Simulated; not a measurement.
# SnO: single-point calculation

SnO (Pm, 8 atoms in the cell), computed with DFT PBE+D3(BJ), scalar-relativistic, plane waves, PAW, no spin polarisation.

The structure derives from an entry of the Crystallography Open Database. It belongs to a series of runs on one base structure; here: the crystal above the cut slid by 0.1 of the vector 1 a1 + 0 a2 (3.837 Å). Figures and captions count atoms from 1; the log counts them from 0 in places.

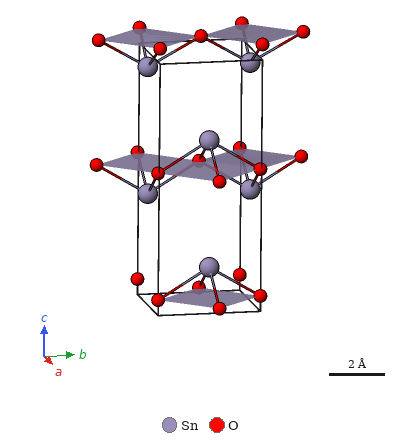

*The structure as given in the input (polyhedral view of the cell of the calculation, seen slightly off an axis; polyhedra are completed across the faces of the cell). An atom can appear more than once, as a periodic image.*

**Input**
```yaml
crystal:
  lattice:
    - [-3.837096291, 0.0, 0.0]
    - [0.0, -3.837096291, 0.0]
    - [-0.3837096291, 0.0, 9.5242595951]
  atoms:
    - { symbol: Sn, position: [0.9317578927, 0.5, 0.6824210734] }
    - { symbol: Sn, position: [0.9817578927, 0.5, 0.1824210734] }
    - { symbol: Sn, position: [0.4060821073, 1.0, 0.9391789266] }
    - { symbol: Sn, position: [0.4560821073, 1.0, 0.4391789266] }
    - { symbol: O, position: [-0.05608, 0.0, 0.5608] }
    - { symbol: O, position: [-0.00608, 0.0, 0.0608] }
    - { symbol: O, position: [0.44392, 0.5, 0.5608] }
    - { symbol: O, position: [0.49392, 0.5, 0.0608] }
basis:
  ecutwfc: 420
kpoints:
  mp_grid: { grid: [12, 12, 5] }
hamiltonian:
  xc: pbe
  dispersion: d3bj
scf:
  occupations: { method: gaussian, width: 0.15 }
output:
  forces: true
  stress: true
  eigenvalues: true
  write_density: true
  write_potential: true
  elf: true
  volumetric_format: npy
```

Run on 2 threads of Arm Neoverse V2, 24 GiB of memory available, shared host.

Launch command:
```bash
dft run input.yaml --threads 2 --pin off --max-ram 5120MiB --backend cpu --events-out ev --progress --plain --runs-dir out
```

**What the program printed**
```
Engine: dft, aarch64-unknown-linux-gnu
Pseudopotentials: kind: paw
Pseudopotential: Sn, paw, valence charge 14, recommended cutoff 420 eV (normal), Sn.paw
Pseudopotential: O, paw, valence charge 6, recommended cutoff 420 eV (normal), O.paw
Functional definition: PBE
  parameter kappa = 0.804
  parameter beta = 0.06672455060314922
  exchange = pbe_x(kappa = kappa, mu = beta*pi^2/3)
  correlation = pbe_c(beta = beta)
Crystal: 8 atoms, lattice volume = 140.229 Å³
Basis set: ecut = 420 eV, 2763 PW (Γ), exchange–correlation on 54×54×128 points (8 copies of the dense FFT grid, shifted against one another)
Bands: 48, of which v1, the nominal top of the filled ones, is band 40 counted from 1 (39 counted from 0)
Symmetry: 2 space group operations
Space group: Pm (ITA 6), of the structure as read, at distance tolerance 5.2e-5 Å
k-points: 217 of 720 (time reversal used)
Non-local potential: Sn, projectors of the file, l = 0: 2, l = 1: 2, l = 2: 2, l = 3: 2
Non-local potential: O, projectors of the file, l = 0: 2, l = 1: 2, l = 2: 1
PAW form: soft (Blöchl's): semilocal exchange-correlation on the pseudo side does not see the compensation charge
PAW one-centre angular grid: Sn, 590 points (default); XC on 64 Gauss nodes
PAW one-centre angular grid: O, 110 points (default); XC on 64 Gauss nodes
Initial density: superposition of atomic densities (neutral atoms: chi_scale 0, normalization atom), corrected by the library's trained network
Initial wavefunctions: pseudopotential atomic-orbital guess
Functional: x = pbe(κ = 0.804, μ = 0.2195149727645171), c = pbe(β = 0.06672455060314922)
SCF iter   1: F=—  HF=-26368.180941 eV  |F-HF|=—  |Δ(HF+E_count)|=         —  Δρ=1.90e-3  dr2=5.50e-3  ethr=1.77e-3  ⟨swp⟩=6.1  Hψ=40060  notcnv=0
preconditioner: auto → Kerker (q_TF=auto, 2.485 Å⁻¹)  [metal: Δε(μ)=0.131 eV  Ē_g=18.033 eV  σ=0.150 eV  W_gap=0.46  n_scr=38 (ndim 8)  ℏωp=28.0 eV  f_vac=0.015  D(μ)=0.21/eV (n_scr^D=0)]
SCF iter   2: F=—  HF=-26368.183090 eV  |F-HF|=—  |Δ(HF+E_count)|=   2.15e-3  Δρ=1.08e-3  dr2=2.91e-3  ethr=6.88e-6  ⟨swp⟩=2.0  Hψ=20610  notcnv=0
SCF iter   3: F=—  HF=-26368.183596 eV  |F-HF|=—  |Δ(HF+E_count)|=   5.07e-4  Δρ=7.14e-4  dr2=1.55e-3  ethr=3.64e-6  ⟨swp⟩=2.0  Hψ=12615  notcnv=0
SCF iter   4: F=—  HF=-26368.183456 eV  |F-HF|=—  |Δ(HF+E_count)|=   1.41e-4  Δρ=2.55e-4  dr2=4.20e-4  ethr=1.93e-6  ⟨swp⟩=2.2  Hψ=12190  notcnv=0
SCF iter   5: F=—  HF=-26368.183422 eV  |F-HF|=—  |Δ(HF+E_count)|=   3.41e-5  Δρ=1.24e-4  dr2=1.34e-4  ethr=5.25e-7  ⟨swp⟩=1.5  Hψ=10058  notcnv=0
SCF iter   6: F=—  HF=-26368.183409 eV  |F-HF|=—  |Δ(HF+E_count)|=   1.29e-5  Δρ=1.39e-4  dr2=4.07e-5  ethr=1.68e-7  ⟨swp⟩=2.0  Hψ=12307  notcnv=0
SCF iter   7: F=—  HF=-26368.183389 eV  |F-HF|=—  |Δ(HF+E_count)|=   1.99e-5  Δρ=6.61e-5  dr2=9.44e-6  ethr=5.09e-8  ⟨swp⟩=2.0  Hψ=13705  notcnv=0
SCF iter   8: F=—  HF=-26368.183388 eV  |F-HF|=—  |Δ(HF+E_count)|=   4.11e-7  Δρ=2.08e-5  dr2=1.30e-6  ethr=1.18e-8  ⟨swp⟩=2.0  Hψ=12870  notcnv=0
SCF iter   9: F=—  HF=-26368.183388 eV  |F-HF|=—  |Δ(HF+E_count)|=   5.45e-8  Δρ=7.33e-6  dr2=1.39e-7  ethr=1.63e-9  ⟨swp⟩=2.0  Hψ=12433  notcnv=0
SCF iter  10: F=-26368.183388 eV  HF=-26368.183388 eV  |F-HF|=3.79e-8  |Δ(HF+E_count)|=   7.00e-8  Δρ=6.97e-6  dr2=6.28e-8  ethr=1.25e-10  ⟨swp⟩=14.5  Hψ=72254  notcnv=0
SCF 1 converged in 10 iterations: F = -26368.183388 eV  dr2 = 6.28e-8
  greatest PAW one-centre occupation: 0.993 electrons in one spin orbital (limit 2), on the Sn atom at site 1 (counted from 0), in its partial waves of l = 2
```

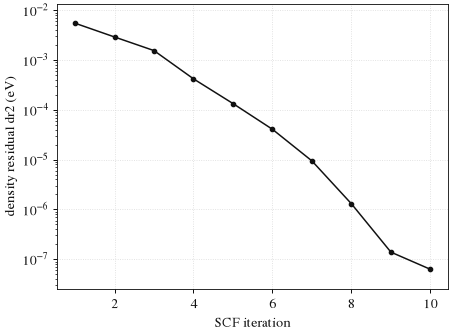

*Convergence of the self-consistent field: density residual dr2 against the SCF iteration.*

The residual falls at every step.

```
SCF converged after 10 iterations
Free energy (F): -26368.183388 eV
Harris-Foulkes:  -26368.183388 eV  (|F-HF|=3.79e-8)
Internal energy: -26368.181051 eV  (E = F + TS)
E sigma→0 (E₀):  -26368.182220 eV
Entropy (-TS):   -0.002337 eV (-0.292 meV/atom)
Fermi energy:    9.997747 eV
--- Per-component energies (eV) ---
  E_band       = -369.492051
  E_kinetic    = 1448.917490
  E_local      = -5260.695725  (includes V_loc(G=0)·N_el)
  E_nonlocal   = 64.545085
  E_hartree    = 2851.944818
  E_xc         = -1826.080606
  E_vxc        = -761.488589  (∫ρ·V_xc dr)
  E_paw        = -17178.505155  (= ΣΔE_a)
  E_vpaw       = -1564.671405  (= ΣTr[D̂ρ^β])
  E_aug_tail   = 0.009619  (compensation charges beyond the density's cutoff)
  E_ewald      = -6466.438053
  E_disp       = -1.878525  (pairwise vdW)
  E_smearing   = -0.002337  (= −TS)
  E_closure    = 0.000000  (closes the sum)
  Σ components = -26368.183388   (vs F -26368.183388, Δ=0.00e0)
--- Forces (eV/Å), atoms counted from 1 ---
  atom   1  Sn    -0.03480745     0.00000000     0.04423934
  atom   2  Sn     0.34587076     0.00000000     0.14436032
  atom   3  Sn    -2.75349919     0.00000000    -1.69106725
  atom   4  Sn    -0.01057383     0.00000000     0.02782708
  atom   5  O      0.02347398     0.00000000    -0.03208494
  atom   6  O      2.15571442     0.00000000     1.65945499
  atom   7  O     -0.07309497     0.00000000    -0.03767864
  atom   8  O      0.34693586     0.00000000    -0.11504048
  max |Σ_I F_I| component: 1.96e-5 eV/Å
--- Stress (GPa, compression-positive) ---
        3.811873       0.000000       4.718142
        0.000000       0.156620       0.000000
        4.718142       0.000000       2.393950
  P = ⅓ Tr σ = 2.1208 GPa (21.208 kbar)
--- Band table (eV; the first three rows and the last of 217) ---
  k-point 0: bands = ["-12.2777", "-12.0248", "-11.7402", "-11.6717", "-11.6698", "-11.6414", "-11.6285", "-11.6221", "-11.6187", "-11.6145", "-11.5960", "-11.5921", "-11.5845", "-11.5759", "-11.5507", "-11.5423", "-11.5315", "-11.5281", "-11.4796", "-11.4555", "-10.0765", "-10.0242", "-7.5781", "-7.5345", "0.7251", "2.3541", "3.1376", "3.7834", "3.8596", "3.9304", "4.0299", "6.2352", "6.5224", "6.8442", "6.8462", "6.8776", "6.9044", "6.9828", "7.8018", "9.8978", "11.5712", "12.0777", "12.6816", "12.8941", "13.4717", "14.1986", "14.4136", "14.8325"]
  k-point 1: bands = ["-12.2777", "-12.0250", "-11.7402", "-11.6709", "-11.6685", "-11.6422", "-11.6285", "-11.6238", "-11.6198", "-11.6167", "-11.5966", "-11.5888", "-11.5831", "-11.5764", "-11.5502", "-11.5419", "-11.5308", "-11.5288", "-11.4797", "-11.4560", "-10.0737", "-10.0271", "-7.5781", "-7.5344", "0.8096", "1.9777", "3.5410", "3.7948", "3.8760", "3.9180", "4.0840", "6.1878", "6.3918", "6.5225", "6.8449", "6.8466", "6.8773", "6.9528", "8.3434", "9.8297", "11.5455", "11.9375", "12.7828", "12.9603", "13.6188", "14.0455", "14.0768", "14.7690"]
  k-point 2: bands = ["-12.2776", "-12.0252", "-11.7400", "-11.6697", "-11.6664", "-11.6435", "-11.6287", "-11.6274", "-11.6200", "-11.6197", "-11.5975", "-11.5843", "-11.5812", "-11.5772", "-11.5496", "-11.5414", "-11.5299", "-11.5295", "-11.4799", "-11.4569", "-10.0683", "-10.0326", "-7.5781", "-7.5345", "1.0544", "1.4746", "3.8155", "3.8211", "3.8879", "3.8904", "4.5883", "5.4421", "6.2682", "6.5195", "6.8462", "6.8468", "6.8767", "6.9516", "9.0513", "9.5735", "11.5240", "11.7009", "13.0757", "13.1836", "13.5368", "13.5556", "14.0830", "14.5813"]
  k-point 216: bands = ["-12.3142", "-11.9588", "-11.9567", "-11.9389", "-11.6606", "-11.6322", "-11.6291", "-11.6068", "-11.6023", "-11.5994", "-11.5946", "-11.5632", "-11.5615", "-11.5525", "-11.5270", "-11.5266", "-11.5221", "-11.5002", "-11.4794", "-11.4520", "-8.5342", "-8.4526", "-8.4493", "-8.3481", "0.9540", "1.0633", "1.0809", "1.2412", "4.3673", "4.6547", "4.7095", "4.8823", "7.3075", "7.3930", "7.4525", "7.5024", "7.5051", "7.5368", "7.6857", "7.7905", "10.4916", "10.5152", "11.1219", "11.1444", "14.7812", "14.7981", "15.1426", "15.1555"]
```

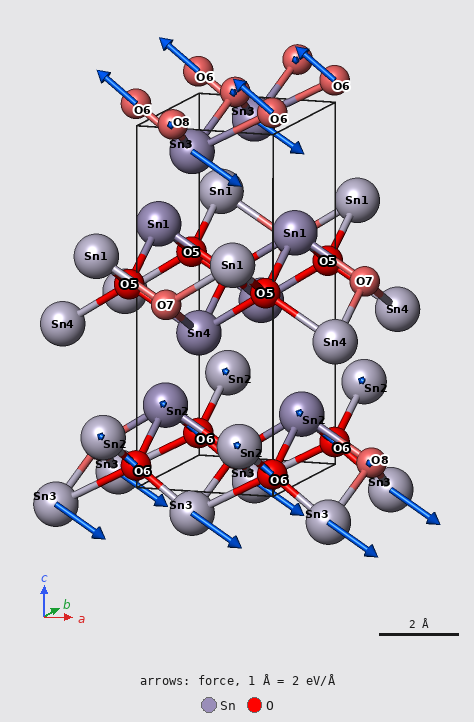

*Forces on the atoms as blue arrows (ball-and-stick view of the cell of the calculation, seen slightly off an axis; neighbours outside the cell are drawn fainter; atoms are numbered from 1 in the order of the input); the smallest are left out.*

The largest act on Sn3 (3.23 eV/Å); O6 (2.72 eV/Å). The geometry is not a stationary point of this energy.

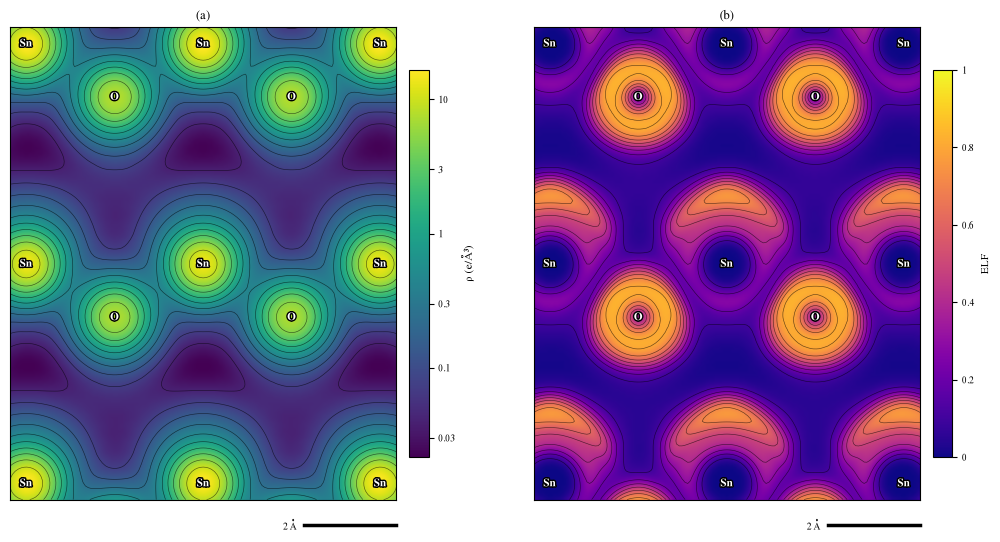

*(a) valence electron density; (b) electron localisation function on the (100) plane of the conventional cell.*

Away from the nuclei the density in this plane falls to 0.02 e/Å³ at its lowest. The fields are those of the smooth PAW valence density.

**Key numbers**

- outcome: converged
- space group (tolerance 0.01 Å): Pm (6)
- electrons treated: 80
- free energy: −26368.1834 eV
- Fermi energy: 9.998 eV
- gap on the k-point mesh: none (metallic)
- pressure: 2.12 GPa
- largest force (length of the vector): 3.231 eV/Å
- wall time: 82 s (CPU time 2.7 min)
- peak memory: 1.1 GiB
